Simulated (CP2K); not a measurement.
# PF3 (phosphorus trifluoride): wB97X/6-311+G(d,p)

What is the energy change on altering one bond length of PF3 (phosphorus trifluoride) at wB97X/6-311+G**? 

The calculation is run with CP2K 2026.2.

**Measured values to compare with.**

NIST CCCBDB quotes, for the gas: dipole moment 1.03 D.

The results are compared with them further down.

## (1) The system as given

The species is PF3 (4 atoms), meant as a singlet with charge 0. As SMILES, `FP(F)F`. The coordinates come from a PBE0-D4/def2-TZVP relaxation.

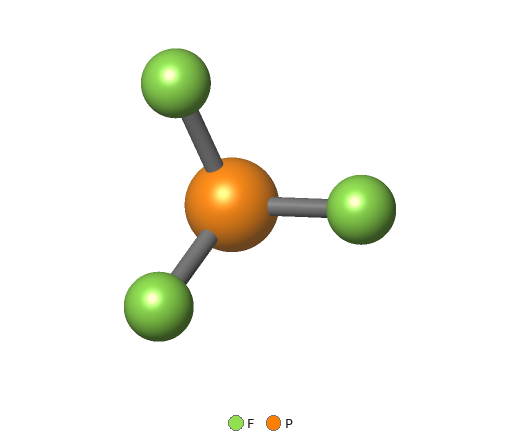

Viewed from a chosen angle; fluorine green, phosphorus orange.

## (2) The energy at wB97X/6-311+G(d,p)

File job.inp:

```
&FORCE_EVAL
    METHOD QUICKSTEP
    &DFT
        BASIS_SET_FILE_NAME ./6_311pgss.basis
        POTENTIAL_FILE_NAME POTENTIAL
        CHARGE 0
        MULTIPLICITY 1
        &QS
            METHOD GAPW
            EPS_DEFAULT 1.0E-10
        &END QS
        &MGRID
            CUTOFF 280
            REL_CUTOFF 50
            NGRIDS 4
        &END MGRID
        &POISSON
            PERIODIC NONE
            POISSON_SOLVER WAVELET
        &END POISSON
        &SCF
            SCF_GUESS ATOMIC
            EPS_SCF 1.0E-07
            MAX_SCF 150
            ADDED_MOS 10
            &DIAGONALIZATION
                ALGORITHM STANDARD
            &END DIAGONALIZATION
            &MIXING
                METHOD DIRECT_P_MIXING
                ALPHA 0.4
            &END MIXING
        &END SCF
        &XC
            &XC_FUNCTIONAL
                &HYB_GGA_XC_WB97X
                &END HYB_GGA_XC_WB97X
            &END XC_FUNCTIONAL
            &HF
                FRACTION 1.0
                &SCREENING
                    EPS_SCHWARZ 1.0E-10
                    SCREEN_ON_INITIAL_P F
                &END SCREENING
                &INTERACTION_POTENTIAL
                    POTENTIAL_TYPE MIX_CL
                    SCALE_COULOMB 0.157706
                    SCALE_LONGRANGE 0.842294
                    OMEGA 0.3
                &END INTERACTION_POTENTIAL
                &MEMORY
                    MAX_MEMORY 1050
                &END MEMORY
            &END HF
        &END XC
        &PRINT
            &MOMENTS
                PERIODIC F
                REFERENCE COM
                MAX_MOMENT 1
            &END MOMENTS
            &MO ON
                ENERGIES T
                OCCUPATION_NUMBERS T
                NDIGITS 6
                &EACH
                    QS_SCF 0
                &END EACH
                ADD_LAST NUMERIC
            &END MO
            &LOWDIN ON
            &END LOWDIN
            &HIRSHFELD OFF
            &END HIRSHFELD
        &END PRINT
    &END DFT
    &SUBSYS
        &CELL
            ABC [angstrom] 13.5 13.5 13.5
            PERIODIC NONE
        &END CELL
        &COORD
            SCALED T
            F    0.57023333   0.43795926   0.55942593
            P    0.48638889   0.51038889   0.52370741
            F    0.42976667   0.43549259   0.45487778
            F    0.54731481   0.56450741   0.44057407
        &END COORD
        &KIND F
            BASIS_SET 6-311pGss
            POTENTIAL ALL
            LEBEDEV_GRID 194
            RADIAL_GRID 100
        &END KIND
        &KIND P
            BASIS_SET 6-311pGss
            POTENTIAL ALL
            LEBEDEV_GRID 194
            RADIAL_GRID 100
        &END KIND
    &END SUBSYS
&END FORCE_EVAL

&GLOBAL
    PROJECT_NAME job
    RUN_TYPE ENERGY
    PRINT_LEVEL MEDIUM
&END GLOBAL
```

Started as:

```
$ OMP_NUM_THREADS=1 cp2k.psmp job.inp > job.out
```

The log of the run:

```text
CP2K| version string:                                       CP2K version 2026.2
[...]
 GLOBAL| Method name                                                        CP2K
[...]
 GLOBAL| Run type                                                         ENERGY
[...]
 DFT| Spin restricted Kohn-Sham (RKS) calculation                            RKS
 DFT| Multiplicity                                                             1
[...]
 DFT| Charge                                                                   0
[...]
 FUNCTIONAL| HYB_GGA_XC_WB97X:
[...]
 QS| Method:                                                                GAPW
[...]
 QS| Density cutoff [a.u.]:                                                140.0
[...]
 QS| Relative density cutoff [a.u.]:                                        25.0
[...]
                             - Atoms:                                          4
[...]
                             - Spherical basis functions:                     96
[...]
 Number of electrons:                                                         42
[...]
     1 P_Mix/Diag. 0.40E+00   17.3     0.96579269      -641.4567495818 -6.41E+02
[...]
    18 DIIS/Diag.  0.29E-07    2.5     0.00000002      -640.9967551559 -4.55E-13
  *** SCF run converged in    18 steps ***
[...]
  Overlap energy of the core charge distribution:               0.00000010096506
  Self energy of the core charge distribution:               -461.29790893607498
  Core Hamiltonian energy:                                   -207.40652649971224
  Hartree energy:                                              63.16789374594242
  Exchange-correlation energy:                                -10.34674308714114
  Hartree-Fock Exchange energy:                               -14.06205684554992
[...]
                     Mulliken Population Analysis
 #  Atom  Element  Kind  Atomic population                           Net charge
       1     F        1          9.232530                             -0.232530
       2     P        2         14.303143                              0.696857
       3     F        1          9.232285                             -0.232285
       4     F        1          9.232042                             -0.232042
 # Total charge                             42.000000                  0.000000
[...]
  Dipole moment [Debye]
    X= -0.7177091E+00 Y=  0.7587047E+00 Z=  0.9412974E+00  Total=      1.4059801
 ENERGY| Total FORCE_EVAL ( QS ) energy [hartree]           -640.996755155912069
[...]
```

It took 61 s on 1 thread of Arm Neoverse V1, shared host; peak memory 1 GiB.

## (3) The distorted shape at the same level

File qs.inp:

```
&GLOBAL
  PROJECT_NAME qs
  RUN_TYPE ENERGY
  PRINT_LEVEL MEDIUM
&END

&FORCE_EVAL
  METHOD Quickstep
  &DFT
    BASIS_SET_FILE_NAME ./6_311pgss.basis
    POTENTIAL_FILE_NAME POTENTIAL
    &QS
      METHOD GAPW
      EPS_DEFAULT 1.0E-10
    &END
    &MGRID
      CUTOFF 280
      REL_CUTOFF 50
      NGRIDS 4
    &END
    &POISSON
      PERIODIC NONE
      POISSON_SOLVER WAVELET
    &END
    &SCF
      SCF_GUESS ATOMIC
      EPS_SCF 1.0E-06
      MAX_SCF 50
      &OT
        MINIMIZER DIIS
        PRECONDITIONER FULL_ALL
      &END
      &OUTER_SCF
        EPS_SCF 1.0E-06
        MAX_SCF 10
      &END
    &END
    &XC
      &XC_FUNCTIONAL
        &HYB_GGA_XC_WB97X
        &END
      &END
      &HF
        FRACTION 1.0
        &SCREENING
          EPS_SCHWARZ 1.0E-10
        &END
        &INTERACTION_POTENTIAL
          POTENTIAL_TYPE MIX_CL
          SCALE_COULOMB 0.157706
          SCALE_LONGRANGE 0.842294
          OMEGA 0.3
        &END
        &MEMORY
          MAX_MEMORY 1050
        &END
      &END
    &END
    &PRINT
      &MOMENTS
        PERIODIC F
        REFERENCE COM
        MAX_MOMENT 1
      &END
      &MO_CUBES
        NLUMO 5
        NHOMO -1
        WRITE_CUBE F
      &END
      &LOWDIN ON
      &END
      &HIRSHFELD OFF
      &END
    &END
  &END
  &SUBSYS
    &CELL
      ABC 13.8 13.8 13.8
      PERIODIC NONE
    &END
    &COORD
      F      7.797214     5.879790     7.982840
      P      6.665314     6.857591     7.500640
      F      5.900914     5.846490     6.571440
      F      7.899086     7.953510     5.817160
    &END
    &KIND F
      BASIS_SET 6-311pGss
      POTENTIAL ALL
      LEBEDEV_GRID 194
      RADIAL_GRID 100
    &END
    &KIND P
      BASIS_SET 6-311pGss
      POTENTIAL ALL
      LEBEDEV_GRID 194
      RADIAL_GRID 100
    &END
  &END
&END
```

Started as:

```
$ OMP_NUM_THREADS=1 cp2k.psmp qs.inp > qs.out
```

The log of the run:

```text
CP2K| version string:                                       CP2K version 2026.2
[...]
 GLOBAL| Method name                                                        CP2K
[...]
 GLOBAL| Run type                                                         ENERGY
[...]
 DFT| Spin restricted Kohn-Sham (RKS) calculation                            RKS
 DFT| Multiplicity                                                             1
[...]
 DFT| Charge                                                                   0
[...]
 FUNCTIONAL| HYB_GGA_XC_WB97X:
[...]
 QS| Method:                                                                GAPW
[...]
 QS| Density cutoff [a.u.]:                                                140.0
[...]
 QS| Relative density cutoff [a.u.]:                                        25.0
[...]
                             - Atoms:                                          4
[...]
                             - Spherical basis functions:                     96
[...]
 Number of electrons:                                                         42
[...]
     1 OT DIIS     0.15E+00   17.1     0.33734961      -616.9089050448 -6.17E+02
[...]
     6 OT DIIS     0.15E+00    2.9     0.00000079      -640.8954962255 -1.00E-09
  *** SCF run converged in     6 steps ***
[...]
  Overlap energy of the core charge distribution:               0.00000006729353
  Self energy of the core charge distribution:               -461.29790893607498
  Core Hamiltonian energy:                                   -207.97785949234179
  Hartree energy:                                              63.61151922340930
  Exchange-correlation energy:                                -10.20030139682681
  Hartree-Fock Exchange energy:                               -14.00367114436928
[...]
                     Mulliken Population Analysis
 #  Atom  Element  Kind  Atomic population                           Net charge
       1     F        1          9.135502                             -0.135502
       2     P        2         14.190622                              0.809378
       3     F        1          9.135629                             -0.135629
       4     F        1          9.538246                             -0.538246
 # Total charge                             42.000000                 -0.000000
[...]
  Dipole moment [Debye]
    X= -0.3047584E+01 Y= -0.1494664E+01 Z=  0.4128718E+01  Total=      5.3449131
[...]
 WARNING : did not converge in ot_eigensolver
 number of iterations          299  exceeded maximum
 current gradient / target gradient   4.8585885602284298E-004  /    1.0000000000000001E-005
[...]
 HOMO - LUMO gap [eV] :    9.837686
 ENERGY| Total FORCE_EVAL ( QS ) energy [hartree]           -640.895496225478610
[...]
```

Wall time 3 min (1 thread of Arm Neoverse V1, shared host); peak memory 1.2 GiB.

## (4) Summary of results

At wB97X/6-311+G**:

| quantity | value |
| --- | --- |
| first shape: total energy | -640.99676 Eh |
| first shape: dipole moment | 1.41 D |
| first shape: HOMO energy | -11.95 eV |
| first shape: LUMO energy | 1.49 eV |
| first shape: HOMO–LUMO gap | 13.44 eV |
| distorted shape: total energy | -640.89550 Eh |
| distorted shape: dipole moment | 5.34 D |
| distorted shape: HOMO energy | -11.84 eV |
| distorted shape: LUMO energy | -2.00 eV |
| distorted shape: HOMO–LUMO gap | 9.84 eV |
| energy change with the P2–F4 bond stretched from 1.572 to 2.357 Å | 2.755 eV |

What this shows: With the P2–F4 bond stretched from 1.572 to 2.357 Å the energy rises by 2.76 eV (266 kJ/mol). The first shape isn't relaxed at this level, so the change isn't measured from a minimum. The measured dipole moment is 1.03 D (NIST CCCBDB); the computed value is 0.38 D (37 %) too high.
